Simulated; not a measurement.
**C₃H₁₁BN₂: trial inputs and their diagnosis**

3 inputs were typed for C₃H₁₁BN₂. Each is run as it stands; the log then has to tell whether the result can be used.

Method: the settings change from run to run; program: unnamed code, Gaussian basis.

### 1 The relaxed structure

The geometry comes from an earlier relaxation with PBE0-D4 in a triple-zeta def2 set; it is a stationary point, not always the lowest conformer.

SMILES `CC(C)B(N)N`, 17 atoms, charge 0, spin multiplicity 1.

Atoms are counted from 1 here; the program's logs count them from 0.

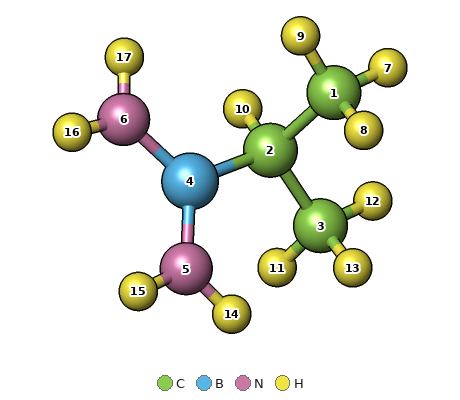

The structure; carbon green, boron blue, nitrogen pink, hydrogen yellow; atoms are numbered from 1 in the order of the file.

### 2 Try 1

The input, in.yaml:

```yaml
crystal:
  periodic: [false, false, false]
  atoms:
    - {symbol: C, position_ang: [-0.456760, -1.676033, -0.010222]}
    - {symbol: C, position_ang: [0.308361, -0.432477, 0.451529]}
    - {symbol: C, position_ang: [1.734627, -0.462254, -0.084825]}
    - {symbol: B, position_ang: [-0.503559, 0.884852, 0.071845]}
    - {symbol: N, position_ang: [-0.099321, 1.691243, -1.016451]}
    - {symbol: N, position_ang: [-1.656770, 1.218448, 0.823293]}
    - {symbol: H, position_ang: [0.058611, -2.595142, 0.287955]}
    - {symbol: H, position_ang: [-0.550496, -1.691925, -1.100767]}
    - {symbol: H, position_ang: [-1.468003, -1.710573, 0.402495]}
    - {symbol: H, position_ang: [0.365442, -0.471223, 1.548544]}
    - {symbol: H, position_ang: [2.313995, 0.405226, 0.242149]}
    - {symbol: H, position_ang: [2.266362, -1.360468, 0.244562]}
    - {symbol: H, position_ang: [1.746014, -0.477712, -1.180642]}
    - {symbol: H, position_ang: [0.722236, 1.489358, -1.554962]}
    - {symbol: H, position_ang: [-0.585597, 2.515897, -1.319933]}
    - {symbol: H, position_ang: [-2.252613, 2.003406, 0.630191]}
    - {symbol: H, position_ang: [-1.961630, 0.668876, 1.605138]}
basis:
  gaussian: {orbitals: x2c-TZVPPall}
hamiltonian: {xc: {name: HF}}
correlation: {active_space: {window: {electrons: 3, orbitals: 2}}}
output: {forces: true}
```

Launch:

```console
dft run in.yaml --threads 4 --pin off --events-out ev --progress --plain --max-ram 11315MiB
```

What it wrote:

```text
Functional definition: HF
  name "HF"
  cite "Fock, Z. Phys. 61, 126 (1930) doi:10.1007/BF01340294"
  parent pbe
  exchange = exact_x
  correlation = 0
1977 factors; integrals over basis functions are off by at most 1.1e-3 eV
mean field evaluation 1: about -6902.0083 eV, gradient 5.4e1 eV
mean field evaluation 2: about -6902.2124 eV, gradient 5.4e1 eV
mean field evaluation 4: about -6908.8981 eV, gradient 4.4e0 eV
mean field evaluation 8: about -6908.9715 eV, gradient 2.1e-1 eV
mean field -6908.97170381 eV, -253.9000270460 hartree, gradient 1.7e-6 eV, S^2 0.000000; 0 other end points of the search recorded, 0 dependent functions left out
reference -6908.97170381 eV, -253.9000270460 hartree; 24, 24 occupied and 316, 316 virtual orbitals, 1977 factors
Error: 3 electrons in 2 orbitals form no window around the highest filled level of the reference
```

Wall time 5.5 s (4 threads of Arm Neoverse V2, shared host); peak memory 1.2 GiB.

What is wrong: It ended in an error. The active space doesn't fit the electrons. Cure: choose a window whose electrons and orbitals fit the reference.

### 3 Try 2

The input, in.yaml:

```yaml
crystal:
  periodic: [false, false, false]
  atoms:
    - {symbol: C, position_ang: [-0.456760, -1.676033, -0.010222]}
    - {symbol: C, position_ang: [0.308361, -0.432477, 0.451529]}
    - {symbol: C, position_ang: [1.734627, -0.462254, -0.084825]}
    - {symbol: Xx, position_ang: [-0.503559, 0.884852, 0.071845]}
    - {symbol: N, position_ang: [-0.099321, 1.691243, -1.016451]}
    - {symbol: N, position_ang: [-1.656770, 1.218448, 0.823293]}
    - {symbol: H, position_ang: [0.058611, -2.595142, 0.287955]}
    - {symbol: H, position_ang: [-0.550496, -1.691925, -1.100767]}
    - {symbol: H, position_ang: [-1.468003, -1.710573, 0.402495]}
    - {symbol: H, position_ang: [0.365442, -0.471223, 1.548544]}
    - {symbol: H, position_ang: [2.313995, 0.405226, 0.242149]}
    - {symbol: H, position_ang: [2.266362, -1.360468, 0.244562]}
    - {symbol: H, position_ang: [1.746014, -0.477712, -1.180642]}
    - {symbol: H, position_ang: [0.722236, 1.489358, -1.554962]}
    - {symbol: H, position_ang: [-0.585597, 2.515897, -1.319933]}
    - {symbol: H, position_ang: [-2.252613, 2.003406, 0.630191]}
    - {symbol: H, position_ang: [-1.961630, 0.668876, 1.605138]}
basis:
  gaussian: {orbitals: def2-mTZVP}
hamiltonian: {xc: {name: B3LYP}, dispersion: d4}
```

Launched as before.

What it wrote:

```text
Error: YAML parse error: error: line 7 column 16: `Xx` is not an element symbol (H … Og, case-exact)
 --> <input>:7:16
  |
5 |     - {symbol: C, position_ang: [0.308361, -0.432477, 0.451529]}
6 |     - {symbol: C, position_ang: [1.734627, -0.462254, -0.084825]}
7 |     - {symbol: Xx, position_ang: [-0.503559, 0.884852, 0.071845]}
  |                ^ `Xx` is not an element symbol (H … Og, case-exact)
8 |     - {symbol: N, position_ang: [-0.099321, 1.691243, -1.016451]}
9 |     - {symbol: N, position_ang: [-1.656770, 1.218448, 0.823293]}
  |
```

Wall time 0.05 s (4 threads of Arm Neoverse V2, shared host).

Diagnosis: The program refused the input. An element symbol is wrong. To mend it, correct the symbol.

### 4 Try 3

The input, in.yaml:

```yaml
crystal:
  periodic: [false, false, false]
  atoms:
    - {symbol: C, position_ang: [-0.456760, -1.676033, -0.010222]}
    - {symbol: C, position_ang: [0.308361, -0.432477, 0.451529]}
    - {symbol: C, position_ang: [1.734627, -0.462254, -0.084825]}
    - {symbol: B, position_ang: [-0.503559, 0.884852, 0.071845]}
    - {symbol: N, position_ang: [-0.099321, 1.691243, -1.016451]}
    - {symbol: N, position_ang: [-1.656770, 1.218448, 0.823293]}
    - {symbol: H, position_ang: [0.058611, -2.595142, 0.287955]}
    - {symbol: H, position_ang: [-0.550496, -1.691925, -1.100767]}
    - {symbol: H, position_ang: [-1.468003, -1.710573, 0.402495]}
    - {symbol: H, position_ang: [0.365442, -0.471223, 1.548544]}
    - {symbol: H, position_ang: [2.313995, 0.405226, 0.242149]}
    - {symbol: H, position_ang: [2.266362, -1.360468, 0.244562]}
    - {symbol: H, position_ang: [1.746014, -0.477712, -1.180642]}
    - {symbol: H, position_ang: [0.722236, 1.489358, -1.554962]}
    - {symbol: H, position_ang: [-0.585597, 2.515897, -1.319933]}
    - {symbol: H, position_ang: [-2.252613, 2.003406, 0.630191]}
    - {symbol: H, position_ang: [-1.961630, 0.668876, 1.605138]}
basis:
  gaussian: {orbitals: "6-31++G**"}
total_charge: -1
magnetization: {spin_polarized: true, initial_magnetization: 1}
hamiltonian: {xc: {name: wB97X-D}}
output: {forces: true}
```

The command is unchanged.

What it wrote:

```text
Error: YAML parse error: error: line 25 column 19: hamiltonian.xc: no functional is named "wB97X-D"; the names, which are not case-sensitive, are SVWN5, SPW92, PBE, PBE0, PBEsol, revPBE, revPBE0, RPBE, rPW86-PBE, HSE06, wPBEh, LC-wPBE, HISS, HF, BLYP, B3LYP, B3LYP5, BHLYP, CAM-B3LYP, r2SCAN, r2SCANh, r2SCAN0, r2SCAN50, B97, wB97, wB97X, wB97X-V, B97M-V, wB97M-V, B2PLYP, B2GP-PLYP, PBE0-DH, PBE-QIDH
  --> <input>:25:19
   |
23 | total_charge: -1
24 | magnetization: {spin_polarized: true, initial_magnetization: 1}
25 | hamiltonian: {xc: {name: wB97X-D}}
   |                   ^ hamiltonian.xc: no functional is named "wB97X-D"; the names, which are not case-sensitive, are SVWN5, SPW92, PBE, PBE0, PBEsol, revPBE, revPBE0, RPBE, rPW86-PBE, HSE06, wPBEh, LC-wPBE, HISS, HF, BLYP, B3LYP, B3LYP5, BHLYP, CAM-B3LYP, r2SCAN, r2SCANh, r2SCAN0, r2SCAN50, B97, wB97, wB97X, wB97X-V, B97M-V, wB97M-V, B2PLYP, B2GP-PLYP, PBE0-DH, PBE-QIDH
26 | output: {forces: true}
   |
```

Run time: 0.05 s. Hardware: 4 threads of Arm Neoverse V2, shared host.

What is wrong: The program refused the input. The method's name isn't one that the program takes here. It also asks for charge -1 and multiplicity 2, another species or state than the molecule above. Fix: name a functional that the program knows, and set charge and spin to those of the species named.

### 5 How the tries ended

| try | level | ended | cause | time |
| --- | --- | --- | --- | --- |
| 1 | HF/x2c-TZVPPall | stopped by an error | the active space doesn't fit the electrons | 5.5 s |
| 2 | B3LYP/def2-mTZVP | refused | an element symbol is wrong | 0.05 s |
| 3 | wB97X-D/6-31++G** | refused | the method's name isn't one that the program takes here | 0.05 s |

In words: 1 stopped by an error, 2 refused. A refusal costs next to no computing time.
